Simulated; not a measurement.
# k-point convergence of GW for GaCuSe2 (I-42d)

Aim: the G0W0 gap of GaCuSe2 (I-42d) on a series of meshes, at fixed bands and cutoff.

Calculated with an electronic-structure code; G0W0 on PBE, plane waves, PAW; PAW set soft_1.

In doubt: one-shot GW on d or f shells is unsure, so the values of those runs are not to be relied on.

### Step 1. The starting structure

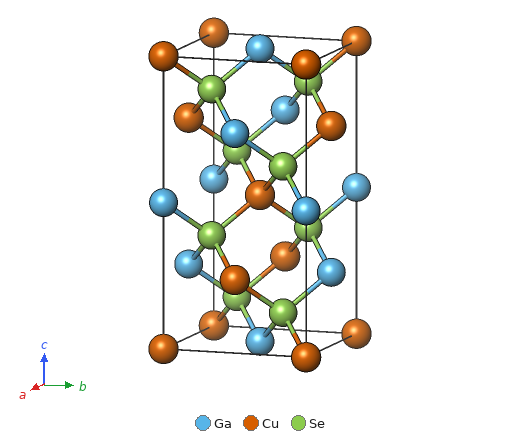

The cell as given, slightly off an axis (gallium blue, copper orange, selenium green). This picture shows the conventional cell, with its axes. Bonds to atoms that aren't drawn are left out. Some periodic images of atoms are drawn too.

The cell and positions come from the Crystallography Open Database and are kept as given unless a step says otherwise.

### Step 2. The 2×2×2 mesh

Now the one-shot GW correction: screening in the RPA, then the self-energy of the levels asked for. This step takes PAW set soft_1 files.

File input.yaml:

```yaml
crystal:
  lattice:
    - [-2.80955, 2.80955, 5.513]
    - [2.80955, -2.80955, 5.513]
    - [2.80955, 2.80955, -5.513]
  atoms:
    - { symbol: Ga, position: [0.5, 0.5, 0.0] }
    - { symbol: Ga, position: [0.25, 0.75, 0.5] }
    - { symbol: Cu, position: [0.0, 0.0, 0.0] }
    - { symbol: Cu, position: [0.75, 0.25, 0.5] }
    - { symbol: Se, position: [0.375, 0.37562, 0.50062] }
    - { symbol: Se, position: [0.62438, 0.125, 0.99938] }
    - { symbol: Se, position: [0.875, 0.87438, 0.49938] }
    - { symbol: Se, position: [0.12562, 0.625, 0.00062] }
kpoints:
  mp_grid: { grid: [2, 2, 2] }
hamiltonian:
  xc: pbe
  pseudopotentials: { kind: paw, paw: { folder: soft_1 } }
scf:
  occupations: { method: fixed }
gw:
  n_empty_bands: 395
  ecut_chi: 100
  qp_bands: [v2, c2]
  qp_kpoints: band_edges
  screening: { model: contour_deformation }
```

Launch:

```
$ dft run input.yaml --threads 2 --pin off --max-ram 92160MiB --backend cuda --events-out ev --progress --plain --runs-dir out --devices 1 --max-vram 13GiB
```

Numbers of over 12 decimals in the logs are rounded to 6 here.

The log of the run:

```text
GPUs: using 1 of 1 available (devices: 1).
Engine: dft, x86_64-unknown-linux-gnu
Pseudopotentials: kind: paw
Pseudopotential: Ga, paw, valence charge 13, recommended cutoff 420 eV (normal), soft_1/Ga.paw
Pseudopotential: Cu, paw, valence charge 19, recommended cutoff 420 eV (normal), soft_1/Cu.paw
Pseudopotential: Se, paw, valence charge 16, recommended cutoff 420 eV (normal), soft_1/Se.paw
Functional definition: PBE
  parameter kappa = 0.804
  parameter beta = 0.066725
  exchange = pbe_x(kappa = kappa, mu = beta*pi^2/3)
  correlation = pbe_c(beta = beta)
device memory: the entry about to start is reckoned to put 3.0 GiB on a device that reports 34.6 GiB free (of which the cap on the GPU budget leaves the run 13.0 GiB)
GPU FFT provider: cuFFT
GPU libraries: cuBLAS 13.8.2, cuFFT 12.4.0, cuSOLVER 12.3.4
Crystal: 8 atoms, lattice volume = 174.069 Å³
Basis set: ecut = 420 eV, 3451 PW (Γ)
Bands: 77, of which v1, the nominal top of the filled ones, is band 64 counted from 1 (63 counted from 0)
Symmetry: 8 space group operations
Space group: I-42d (ITA 122), of the structure as read, at distance tolerance 5.6e-5 Å
k-points: 4 of 8
Non-local potential: Ga, projectors of the file, l = 0: 2, l = 1: 2, l = 2: 3, l = 3: 1
Non-local potential: Cu, projectors of the file, l = 0: 3, l = 1: 2, l = 2: 3, l = 3: 1
Non-local potential: Se, projectors of the file, l = 0: 2, l = 1: 2, l = 2: 3, l = 3: 1
PAW form: soft (Blöchl's): semilocal exchange-correlation on the pseudo side does not see the compensation charge
PAW one-centre angular grid: Ga, 590 points (default); XC on 64 Gauss nodes
PAW one-centre angular grid: Cu, 590 points (default); XC on 64 Gauss nodes
PAW one-centre angular grid: Se, 590 points (default); XC on 64 Gauss nodes
Initial density: superposition of atomic densities (chi_scale 0.1, normalization cell, long waves kept (reshape's long-wave potential 0.00 eV rms))
Initial wavefunctions: pseudopotential atomic-orbital guess
GPU buffer pool allocated for 110592 grid points (all kernels)
GPU transforms: local potential and band sums: pruned to the plane-wave sphere, on 45×45×45
Functional: x = pbe(κ = 0.804, μ = 0.219515), c = pbe(β = 0.066725)
SCF iter   1: F=—  HF=-42697.351603 eV  |F-HF|=—  |Δ(HF+E_count)|=         —  Δρ=5.77e-2  dr2=4.13e0  ethr=3.10e-3  ⟨swp⟩=4.5  Hψ=868  notcnv=0  defer=39
preconditioner: auto → Resta (q_TF=auto, 2.592 Å⁻¹)  ε∞=4.4  [insulator: Δε(μ)=0.558 eV  Ē_g=12.879 eV  n_scr=60 (ndim 8)  ℏωp=23.9 eV  f_vac=0.054  ε∞_Penn≈4.4]
SCF iter   2: F=—  HF=-42696.651327 eV  |F-HF|=—  |Δ(HF+E_count)|=   7.00e-1  Δρ=5.09e-2  dr2=2.49e0  ethr=3.10e-3  ⟨swp⟩=2.8  Hψ=536  notcnv=0  defer=33
SCF iter   3: F=—  HF=-42696.499136 eV  |F-HF|=—  |Δ(HF+E_count)|=   1.52e-1  Δρ=2.84e-2  dr2=1.07e0  ethr=1.95e-3  ⟨swp⟩=2.0  Hψ=615  notcnv=0  defer=41
SCF iter   4: F=—  HF=-42696.261185 eV  |F-HF|=—  |Δ(HF+E_count)|=   2.38e-1  Δρ=9.18e-3  dr2=1.23e-1  ethr=8.40e-4  ⟨swp⟩=2.0  Hψ=407  notcnv=0  defer=41
SCF iter   5: F=—  HF=-42696.242665 eV  |F-HF|=—  |Δ(HF+E_count)|=   1.85e-2  Δρ=3.03e-3  dr2=1.31e-2  ethr=9.59e-5  ⟨swp⟩=2.0  Hψ=435  notcnv=0  defer=42
SCF iter   6: F=—  HF=-42696.244025 eV  |F-HF|=—  |Δ(HF+E_count)|=   1.36e-3  Δρ=9.12e-4  dr2=2.09e-3  ethr=1.03e-5  ⟨swp⟩=2.0  Hψ=433  notcnv=0  defer=44
SCF iter   7: F=—  HF=-42696.245489 eV  |F-HF|=—  |Δ(HF+E_count)|=   1.46e-3  Δρ=5.58e-4  dr2=6.40e-4  ethr=1.63e-6  ⟨swp⟩=2.0  Hψ=393  notcnv=0  defer=44
SCF iter   8: F=—  HF=-42696.245885 eV  |F-HF|=—  |Δ(HF+E_count)|=   3.96e-4  Δρ=1.65e-4  dr2=5.20e-5  ethr=5.00e-7  ⟨swp⟩=2.0  Hψ=507  notcnv=0  defer=44
SCF iter   9: F=—  HF=-42696.245906 eV  |F-HF|=—  |Δ(HF+E_count)|=   2.14e-5  Δρ=5.25e-5  dr2=3.90e-6  ethr=4.07e-8  ⟨swp⟩=2.0  Hψ=396  notcnv=0  defer=29
SCF iter  10: F=—  HF=-42696.245913 eV  |F-HF|=—  |Δ(HF+E_count)|=   6.56e-6  Δρ=1.97e-5  dr2=4.35e-7  ethr=3.05e-9  ⟨swp⟩=2.0  Hψ=525  notcnv=0  defer=29
SCF iter  11: F=—  HF=-42696.245914 eV  |F-HF|=—  |Δ(HF+E_count)|=   8.32e-7  Δρ=2.27e-5  dr2=5.80e-7  ethr=7.81e-11  ⟨swp⟩=9.5  Hψ=1391  notcnv=0
SCF iter  12: F=-42696.245913 eV  HF=-42696.245913 eV  |F-HF|=4.96e-8  |Δ(HF+E_count)|=   3.11e-8  Δρ=5.72e-6  dr2=4.43e-8  ethr=7.81e-11  ⟨swp⟩=1.8  Hψ=806  notcnv=0
SCF 1 converged in 12 iterations: F = -42696.245913 eV  dr2 = 4.43e-8
[...]
device memory: the entry about to start is reckoned to put 3.7 GiB on a device that reports 34.7 GiB free (of which the cap on the GPU budget leaves the run 13.0 GiB)
NSCF: frozen V_eff on 4 k-points
[...]
device memory: the entry about to start is reckoned to put 3.3 GiB on a device that reports 34.8 GiB free (of which the cap on the GPU budget leaves the run 13.0 GiB)
NSCF: frozen V_eff on 4 k-points
G₀W₀ screening: q 1/4
[... further progress lines ...]
device memory: the entry about to start is reckoned to put 1.3 GiB on a device that reports 34.6 GiB free (of which the cap on the GPU budget leaves the run 13.0 GiB)
NSCF: frozen V_eff on 1 k-points
device memory: the entry about to start is reckoned to put 1.3 GiB on a device that reports 35.6 GiB free (of which the cap on the GPU budget leaves the run 13.0 GiB)
NSCF: frozen V_eff on 1 k-points
device memory: the entry about to start is reckoned to put 1.3 GiB on a device that reports 41.8 GiB free (of which the cap on the GPU budget leaves the run 13.0 GiB)
NSCF: frozen V_eff on 1 k-points
SCF converged after 12 iterations
Free energy (F): -42696.245913 eV
Harris-Foulkes:  -42696.245913 eV  (|F-HF|=4.96e-8)
Internal energy: -42696.245913 eV  (E = F + TS)
E sigma→0 (E₀):  -42696.245913 eV
Fermi energy:    8.563885 eV
--- Per-component energies (eV) ---
  E_band       = -2651.971437
  E_kinetic    = 1190.245253
  E_local      = -25675.393623  (includes V_loc(G=0)·N_el)
  E_nonlocal   = 194.722216
  E_hartree    = 12679.929466
  E_xc         = -603.355434
  E_vxc        = -649.528608  (∫ρ·V_xc dr)
  E_paw        = -16146.288673  (= ΣΔE_a)
  E_vpaw       = -3071.846339  (= ΣTr[D̂ρ^β])
  E_aug_tail   = 0.000063  (compensation charges beyond the density's cutoff)
  E_ewald      = -14336.105182
  E_smearing   = -0.000000  (= −TS)
  E_closure    = 0.000000  (closes the sum)
  Σ components = -42696.245913   (vs F -42696.245913, Δ=0.00e0)
--- Band table (eV) ---
  k-point 0: bands = [... 60 lower, 7.0353, 8.4295, 8.4295, 8.5639, 8.7799, 10.4518, 10.8236, 12.5298, ... 9 higher]
  k-point 1: bands = [... 60 lower, 7.7404, 7.7404, 8.0593, 8.0593, 9.7342, 9.7342, 11.8671, 11.8671, ... 9 higher]
  k-point 2: bands = [... 60 lower, 7.2183, 7.3389, 7.4632, 8.0067, 10.7419, 11.1328, 11.7758, 12.6858, ... 9 higher]
  k-point 3: bands = [... 60 lower, 7.3284, 7.3284, 7.6486, 7.6486, 10.4251, 10.4251, 10.5063, 10.5063, ... 9 higher]
--- G₀W₀: contour deformation, 9 samples at zero and on the imaginary axis and 1 off it, 8 q-points, 395 empty bands' worth ---
  eigenvalues of the whole cell's RPA ε∞ on this k-mesh (on a slab, of 1 + 4πα/V) = 301.0492, 301.0492, 1125.6859; static W/v taken at q = 0 is 0.002154
  bands read: the sum over 459 bands ends inside a degenerate multiplet in 2 slots, whose members it reads at an even weight; the widest, k=1: bands 459 to 460 (counted from 1) at 1/2 each
  gw.qp_kpoints: band_edges: 4 of 4 stored k-points solved, in 1 pass; an edge of the gap read off the rows below is read off those points alone
    ik  band        ε_KS         Σx   Σc(E_QP)       V_xc       Z   E_QP_lin       E_QP  E_QP is
     0    63      8.4295   -31.5152     4.8425   -26.4043  0.6887     8.1583     8.1611  root
     0    64      8.5639   -32.0002     4.9747   -26.7546  0.6876     8.2901     8.2930  root
     0    65      8.7799   -10.6206    -4.0318   -14.8972  0.7465     9.0265     9.0247  root
     0    66     10.4518    -9.4867    -3.5508   -12.9206  0.7483    10.3354    10.3349  root
     1    63      8.0593   -33.1691     5.6492   -27.2196  0.6725     7.7552     7.7590  root
     1    64      8.0593   -33.1691     5.6492   -27.2196  0.6725     7.7552     7.7590  root
     1    65      9.7342   -11.4187    -3.7834   -15.3947  0.7415     9.9286     9.9268  root
     1    66      9.7342   -11.4187    -3.7834   -15.3947  0.7415     9.9286     9.9268  root
     2    63      7.4632   -36.7153     6.7886   -29.6609  0.6439     7.1935     7.1974  root
     2    64      8.0067   -33.3245     5.7263   -27.3098  0.6694     7.7144     7.7183  root
     2    65     10.7419   -12.1305    -3.9988   -16.3984  0.7326    11.0135    11.0111  root
     2    66     11.1328   -11.0455    -4.1694   -15.4392  0.7319    11.3590    11.3571  root
     3    63      7.6486   -35.3122     6.4105   -28.6109  0.6535     7.3534     7.3578  root
     3    64      7.6486   -35.3122     6.4105   -28.6109  0.6535     7.3534     7.3578  root
     3    65     10.4251   -13.5333    -3.2919   -16.9552  0.7340    10.5558    10.5551  root
     3    66     10.4251   -13.5333    -3.2919   -16.9552  0.7340    10.5558    10.5551  root
```

The job ended after 14 s (1 × NVIDIA H100 80GB HBM3 (shared by 6 runs) with 2 threads of AMD EPYC 7R13 (Zen 3), shared host; peak memory 1.4 GiB; 13 s of CPU time).

This step gave:

| Quantity | Value |
| --- | --- |
| bands summed | 459 |
| RPA ε∞ on this mesh (eigenvalues) | 301.0, 301.0, 1126 |
| plane waves in the screening matrix | 405 |
| q-points in the mesh | 8 |
| G0W0 gap on the mesh | 0.7317 eV |
| k of the valence top | 0, 0, 0 |
| k of the conduction bottom | 0, 0, 0 |
| starting gap on the mesh | 0.2160 eV |
| Z at the valence top | 0.6876 |
| Z at the conduction bottom | 0.7465 |
| least direct G0W0 gap on the computed points | 0.7317 eV |

The gap on the mesh goes from 0.22 eV to 0.73 eV, a correction of +0.52 eV. Between the two edge states, bare exchange in place of the xc potential would open the gap by 9.52 eV, and correlation takes back 9.01 eV.

### Step 3. The 4×4×4 mesh

Only the mesh changes. It samples the long-range screening, which converges on its own terms.

input.yaml, as its differences from that of step 2:

```diff
@@ -15,3 +15,3 @@
 kpoints:
-  mp_grid: { grid: [2, 2, 2] }
+  mp_grid: { grid: [4, 4, 4] }
 hamiltonian:
```

The log of the run:

```text
GPUs: using 1 of 1 available (devices: 1).
[...]
GPU FFT provider: cuFFT
GPU libraries: cuBLAS 13.8.2, cuFFT 12.4.0, cuSOLVER 12.3.4
Crystal: 8 atoms, lattice volume = 174.069 Å³
Basis set: ecut = 420 eV, 3451 PW (Γ)
Bands: 77, of which v1, the nominal top of the filled ones, is band 64 counted from 1 (63 counted from 0)
Symmetry: 8 space group operations
[...]
k-points: 13 of 64 (time reversal used)
[...]
GPU buffer pool allocated for 110592 grid points (all kernels)
[...]
SCF iter   1: F=—  HF=-42697.620019 eV  |F-HF|=—  |Δ(HF+E_count)|=         —  Δρ=5.71e-2  dr2=4.13e0  ethr=3.10e-3  ⟨swp⟩=4.5  Hψ=2816  notcnv=0  defer=131
[...]
SCF iter  11: F=-42696.497043 eV  HF=-42696.497043 eV  |F-HF|=3.20e-9  |Δ(HF+E_count)|=   2.46e-7  Δρ=2.39e-6  dr2=7.70e-9  ethr=7.81e-11  ⟨swp⟩=9.2  Hψ=4028  notcnv=0
SCF 1 converged in 11 iterations: F = -42696.497043 eV  dr2 = 7.70e-9
[...]
0    63      8.4122   -31.2546     4.5445   -26.4129  0.6676     8.1008     8.1150  root
     0    64      8.5406   -31.6903     4.6451   -26.7508  0.6667     8.2323     8.2461  root
     0    65      8.7722   -11.1930    -3.4300   -14.8921  0.7271     9.0523     9.0413  root
     0    66     10.4455    -9.6136    -3.3067   -12.9033  0.7259    10.4286    10.4285  root
     1    63      7.9141   -33.9367     5.7697   -27.8557  0.6431     7.5862     7.6028  root
     1    64      8.2571   -31.5614     4.8009   -26.4489  0.6629     7.9293     7.9455  root
     1    65     10.2364   -12.5252    -3.4395   -16.2324  0.7114    10.5152    10.5041  root
     1    66     10.7663   -11.7510    -3.4888   -15.4295  0.7128    10.9612    10.9560  root
[...]
12    63      7.6311   -35.1890     6.2421   -28.6278  0.6346     7.2942     7.3119  root
    12    64      7.6311   -35.1890     6.2421   -28.6278  0.6346     7.2942     7.3119  root
    12    65     10.4165   -13.6609    -3.0825   -16.9469  0.7096    10.6260    10.6200  root
    12    66     10.4165   -13.6609    -3.0825   -16.9469  0.7096    10.6260    10.6200  root
[key lines of the parts left out:]
SCF converged after 11 iterations
Free energy (F): -42696.497043 eV
Fermi energy:    8.540614 eV
```

It took 51 s on 1 × NVIDIA H100 80GB HBM3 (shared by 6 runs) with 2 threads; peak memory 2 GiB.

This step gave:

```
bands summed                                 : 459
RPA ε∞ on this mesh (eigenvalues)            : 45.69, 45.69, 136.1
plane waves in the screening matrix          : 405
q-points in the mesh                         : 64
G0W0 gap on the mesh                         : 0.7952 eV
k of the valence top                         : 0, 0, 0
k of the conduction bottom                   : 0, 0, 0
starting gap on the mesh                     : 0.2316 eV
Z at the valence top                         : 0.6667
Z at the conduction bottom                   : 0.7271
least direct G0W0 gap on the computed points : 0.7952 eV
```

Against the run with 2×2×2 mesh, 395 empty bands, screening to 100 eV, PAW set soft_1 files, the gap moves by +0.06 eV.

### Step 4. The 6×6×6 mesh

input.yaml, as its differences from that of step 3:

```diff
@@ -15,3 +15,3 @@
 kpoints:
-  mp_grid: { grid: [4, 4, 4] }
+  mp_grid: { grid: [6, 6, 6] }
 hamiltonian:
```

The log of the run:

```text
GPUs: using 1 of 1 available (devices: 1).
[...]
GPU FFT provider: cuFFT
GPU libraries: cuBLAS 13.8.2, cuFFT 12.4.0, cuSOLVER 12.3.4
Crystal: 8 atoms, lattice volume = 174.069 Å³
Basis set: ecut = 420 eV, 3451 PW (Γ)
Bands: 77, of which v1, the nominal top of the filled ones, is band 64 counted from 1 (63 counted from 0)
Symmetry: 8 space group operations
[...]
k-points: 30 of 216 (time reversal used)
[...]
28    66     10.5450   -12.7752    -3.3175   -16.3383  0.7162    10.8061    10.7905  root
    29    63      7.6284   -35.1589     6.2176   -28.6185  0.6382     7.2691     7.3056  root ?
    29    64      7.6284   -35.1589     6.2176   -28.6185  0.6382     7.2691     7.3056  root ?
    29    65     10.4157   -13.6722    -3.0451   -16.9425  0.7163    10.6553    10.6410  root
    29    66     10.4157   -13.6722    -3.0451   -16.9425  0.7163    10.6553    10.6410  root
[key lines of the parts left out:]
SCF converged after 11 iterations
Free energy (F): -42696.505767 eV
Fermi energy:    8.537897 eV
```

The job ended after 4.2 min (1 × NVIDIA H100 80GB HBM3 (shared by 6 runs) with 2 threads; peak memory 3.3 GiB).

Numbers from this step:

```yaml
bands_summed: 459
rpa_eps_infinity_on_this_mesh_eigenvalues: 20.40, 20.40, 46.65
plane_waves_in_the_screening_matrix: 405
g0w0_gap_on_the_mesh: 0.8126 eV
k_of_the_valence_top: 0, 0, 0
k_of_the_conduction_bottom: 0, 0, 0
starting_gap_on_the_mesh: 0.2338 eV
least_direct_g0w0_gap_on_the_computed_points: 0.8126 eV
```

Against the run with 4×4×4 mesh, 395 empty bands, screening to 100 eV, PAW set soft_1 files, the gap moves by +0.017 eV.

### Step 5. The meshes together

Times are wall times on 1 × NVIDIA H100 80GB HBM3 (shared by 6 runs) with 2 threads of AMD EPYC 7R13 (Zen 3), shared host, good to a factor of about two.

```
 mesh  points  irreducible  start (eV)  G0W0 (eV)  shift (eV)  RPA ε∞ (mean)     time
2×2×2       8            4       0.216      0.732      +0.516         575.93     14 s
4×4×4      64           13       0.232      0.795      +0.564          75.82     51 s
6×6×6     216           30       0.234      0.813      +0.579          29.15  4.2 min
```

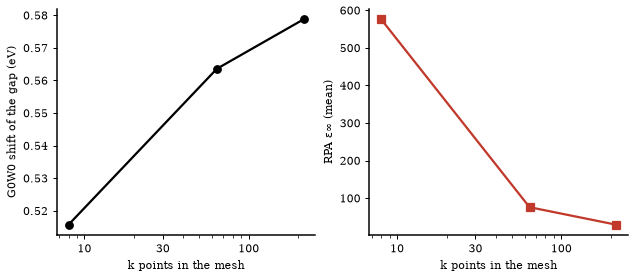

Shift and screening against the mesh.

### Step 6. Results

* 2×2×2: 0.732 eV (shift +0.516)
* 4×4×4: 0.795 eV (shift +0.564)
* 6×6×6: 0.813 eV (shift +0.579)
* settings: PBE start, 395 empty bands, 100 eV

The shift is +0.52 eV on 2×2×2 and +0.58 eV on 6×6×6; the last step moves it by +0.015 eV. The RPA ε∞ (mean) ranges from 29.15 to 575.93 and ends at 29.15; the coarsest mesh overstates it. From 8 to 216 points the time grows 18-fold. Bands and cutoff are modest here, so the values stand off the basis limit. The RPA ε∞ on this mesh reaches over 25; with a narrow direct gap a coarse mesh can overstate it, and the correction is then too small. A d shell, filled or nearly so, lies near the gap. One-shot GW converges very slowly in bands there, not always from below, and on a semilocal start the gap tends to come out low; starts rich in exact exchange can overshoot instead. The many-body steps are scalar-relativistic: spin-orbit coupling is not in them. The program marks a band-edge row as in doubt, so the gap is less sure than its digits.

[Paths, hosts, dates, memory and timing lines, banners, echoed tables and standing remarks are left out of the program output.]

[Logs are printed without paths, hosts, clocks, repeated set-up lines and the standing remarks that a program may print on its own settings, such as how far it seeks lower states.]

[Runs of the session that timed out or met a known fault of the program may be left out.]

[Cells called generated may have been cut or substituted from an entry of the Crystallography Open Database or the Materials Project.]

[Hosts, paths, dates, database ids (printed as entryN), source tags and the programs' standing remarks are cut or masked in the printed files.]
